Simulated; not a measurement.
Single-point calculation, with input and output: Ag

Ag (Im-3m, 1 atom in the cell), computed with DFT, PBE, plane waves, PAW, no spin polarisation.

The structure derives from a Materials Project entry. Some settings of this run were made unusual or wrong on purpose. Figures and captions count atoms from 1; the log counts them from 0 in places.

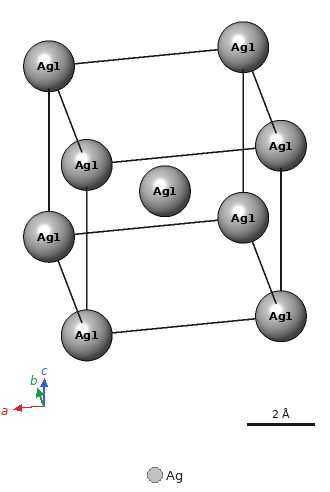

Figure 1. The structure as given in the input (spheres-only view of the cell 2 times as large as that of the calculation, set on its symmetry axes, seen at an oblique angle; atoms are numbered from 1 in the order of the input).

What the run reported:

| quantity | value |
| --- | --- |
| outcome | converged |
| space group (tolerance 0.01 Å) | Im-3m (229) |
| electrons treated | 19 |
| free energy | −7588.2298 eV |
| Fermi energy | −0.917 eV |
| gap on the k-point mesh | none (metallic) |
| pressure | −0.71 GPa |
| largest force (length of the vector) | under 0.001 eV/Å |
| hardware | 1 thread of Arm Neoverse V2, 24 GiB of memory available, shared host |
| wall time | 13 s |
| peak memory | 0.57 GiB |

This input holds a deliberate fault: a lattice typed in bohr (`crystal.lattice`). Numbers in bohr are read as ångström, so the cell is 1.89 times too large and the atoms hardly bond. The program still converged, but the numbers can't be taken as results for the intended system. Results for this metal are sensitive to the k-point mesh.

Input:
```yaml
crystal:
  lattice:
    - [-2.99670759, 2.99670759, 2.99670759]
    - [2.99670759, -2.99670759, 2.99670759]
    - [2.99670759, 2.99670759, -2.99670759]
  atoms:
    - { symbol: Ag, position: [0.0, 0.0, 0.0] }
basis:
  ecutwfc: 420
kpoints:
  mp_grid: { grid: [20, 20, 20] }
hamiltonian:
  xc: pbe
scf:
  occupations: { method: fermi_dirac, width: 0.15 }
  max_iter: 75
output:
  forces: true
  eigenvalues: true
  stress: true
```

Launched with:
```bash
dft run input.yaml --threads 1 --pin off --max-ram 3072MiB --backend cpu --events-out ev --progress --plain --runs-dir out
```

The program's output:
```
Engine: dft, aarch64-unknown-linux-gnu
Pseudopotentials: kind: paw
Pseudopotential: Ag, paw, valence charge 19, recommended cutoff 420 eV (normal), Ag.paw
Functional definition: PBE
  parameter kappa = 0.804
  parameter beta = 0.06672455060314922
  exchange = pbe_x(kappa = kappa, mu = beta*pi^2/3)
  correlation = pbe_c(beta = beta)
Crystal: 1 atoms, lattice volume = 107.645 Å³
Basis set: ecut = 420 eV, 2123 PW (Γ), exchange–correlation on 72×72×72 points (8 copies of the dense FFT grid, shifted against one another)
Bands: 14, of which v1, the nominal top of the filled ones, is band 10 counted from 1 (9 counted from 0)
Symmetry: 48 space group operations
Space group: Im-3m (ITA 229), of the structure as read, at distance tolerance 4.8e-5 Å
k-points: 256 of 8000
Non-local potential: Ag, projectors of the file, l = 0: 3, l = 1: 2, l = 2: 2, l = 3: 1
PAW form: soft (Blöchl's): semilocal exchange-correlation on the pseudo side does not see the compensation charge
PAW one-centre angular grid: Ag, 590 points (default); XC on 64 Gauss nodes
Initial density: superposition of atomic densities (neutral atoms: chi_scale 0, normalization atom), corrected by the library's trained network
Initial wavefunctions: pseudopotential atomic-orbital guess
Functional: x = pbe(κ = 0.804, μ = 0.2195149727645171), c = pbe(β = 0.06672455060314922)
SCF iter   1: F=—  HF=-7588.227593 eV  |F-HF|=—  |Δ(HF+E_count)|=         —  Δρ=6.21e-4  dr2=1.20e-3  ethr=1.77e-3  ⟨swp⟩=4.3  Hψ=16739  notcnv=0
preconditioner: auto → LDOS  [metal: Δε(μ)=0.001 eV  Ē_g=7.406 eV  σ=0.150 eV  W_gap=0.00  n_scr=12 (ndim 8)  ℏωp=11.9 eV  f_vac=0.585  D(μ)=1.86/eV (n_scr^D=12)  β→1.0]
SCF iter   2: F=—  HF=-7588.229610 eV  |F-HF|=—  |Δ(HF+E_count)|=   2.02e-3  Δρ=3.39e-4  dr2=3.12e-4  ethr=6.32e-6  ⟨swp⟩=2.2  Hψ=8158  notcnv=0
SCF iter   3: F=—  HF=-7588.229801 eV  |F-HF|=—  |Δ(HF+E_count)|=   1.92e-4  Δρ=1.75e-4  dr2=3.14e-5  ethr=1.64e-6  ⟨swp⟩=2.0  Hψ=5144  notcnv=0
SCF iter   4: F=—  HF=-7588.229789 eV  |F-HF|=—  |Δ(HF+E_count)|=   1.18e-5  Δρ=6.70e-5  dr2=3.49e-6  ethr=1.65e-7  ⟨swp⟩=2.4  Hψ=5834  notcnv=0
SCF iter   5: F=—  HF=-7588.229808 eV  |F-HF|=—  |Δ(HF+E_count)|=   1.86e-5  Δρ=9.80e-6  dr2=1.10e-7  ethr=1.84e-8  ⟨swp⟩=2.0  Hψ=5133  notcnv=0
SCF iter   6: F=-7588.229809 eV  HF=-7588.229809 eV  |F-HF|=2.12e-8  |Δ(HF+E_count)|=   1.21e-6  Δρ=1.12e-6  dr2=1.88e-9  ethr=5.26e-10  ⟨swp⟩=6.7  Hψ=16224  notcnv=0
SCF 1 converged in 6 iterations: F = -7588.229809 eV  dr2 = 1.88e-9
  greatest PAW one-centre occupation: 1.000 electrons in one spin orbital (limit 2), on the Ag atom at site 0 (counted from 0), in its partial waves of l = 0
```

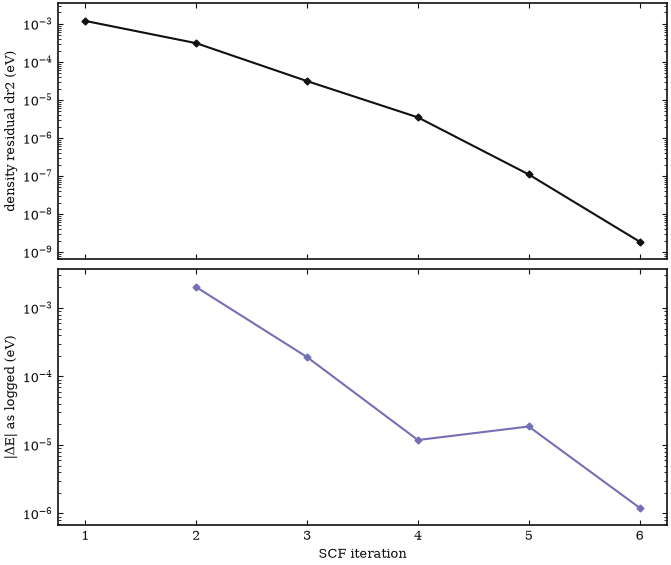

Figure 2. Convergence of the self-consistent field: density residual dr2 and size of the energy change against the SCF iteration. The residual falls at every step.

```
SCF converged after 6 iterations
Free energy (F): -7588.229809 eV
Harris-Foulkes:  -7588.229809 eV  (|F-HF|=2.12e-8)
Internal energy: -7588.102621 eV  (E = F + TS)
E sigma→0 (E₀):  -7588.166215 eV
Entropy (-TS):   -0.127188 eV (-127.188 meV/atom)
Fermi energy:    -0.916574 eV
--- Per-component energies (eV) ---
  E_band       = -555.453408
  E_kinetic    = 528.034317
  E_local      = -4549.071122  (includes V_loc(G=0)·N_el)
  E_nonlocal   = 83.129093
  E_hartree    = 2014.843393
  E_xc         = -181.192007
  E_vxc        = -229.596237  (∫ρ·V_xc dr)
  E_paw        = -3905.637456  (= ΣΔE_a)
  E_vpaw       = -417.635041  (= ΣTr[D̂ρ^β])
  E_aug_tail   = 0.000314  (compensation charges beyond the density's cutoff)
  E_ewald      = -1578.209154
  E_smearing   = -0.127188  (= −TS)
  E_closure    = 0.000000  (closes the sum)
  Σ components = -7588.229809   (vs F -7588.229809, Δ=0.00e0)
--- Forces (eV/Å), atoms counted from 1 ---
  atom   1  Ag    -0.00000000     0.00000000     0.00000000
  max |Σ_I F_I| component: 1.44e-31 eV/Å
--- Stress (GPa, compression-positive) ---
       -0.706217       0.000000       0.000000
        0.000000      -0.706217      -0.000000
        0.000000      -0.000000      -0.706217
  P = ⅓ Tr σ = -0.7062 GPa (-7.062 kbar)
--- Band table (eV; the first three rows and the last of 256) ---
  k-point 0: bands = ["-91.5989", "-55.1240", "-55.1240", "-55.1240", "-4.0504", "-4.0504", "-4.0504", "-4.0214", "-4.0214", "-1.9590", "5.3165", "5.3165", "5.3165", "6.3425"]
  k-point 1: bands = ["-91.5989", "-55.1240", "-55.1240", "-55.1240", "-4.0506", "-4.0500", "-4.0492", "-4.0217", "-4.0214", "-1.9414", "5.0793", "5.2706", "5.3049", "6.5420"]
  k-point 2: bands = ["-91.5989", "-55.1240", "-55.1240", "-55.1240", "-4.0514", "-4.0491", "-4.0458", "-4.0225", "-4.0215", "-1.8891", "4.6132", "5.1473", "5.2707", "6.8392"]
  k-point 255: bands = ["-91.5990", "-55.1240", "-55.1240", "-55.1240", "-4.0588", "-4.0588", "-4.0066", "-4.0066", "-4.0066", "-0.1266", "2.8540", "2.8540", "2.8540", "4.9483"]
```
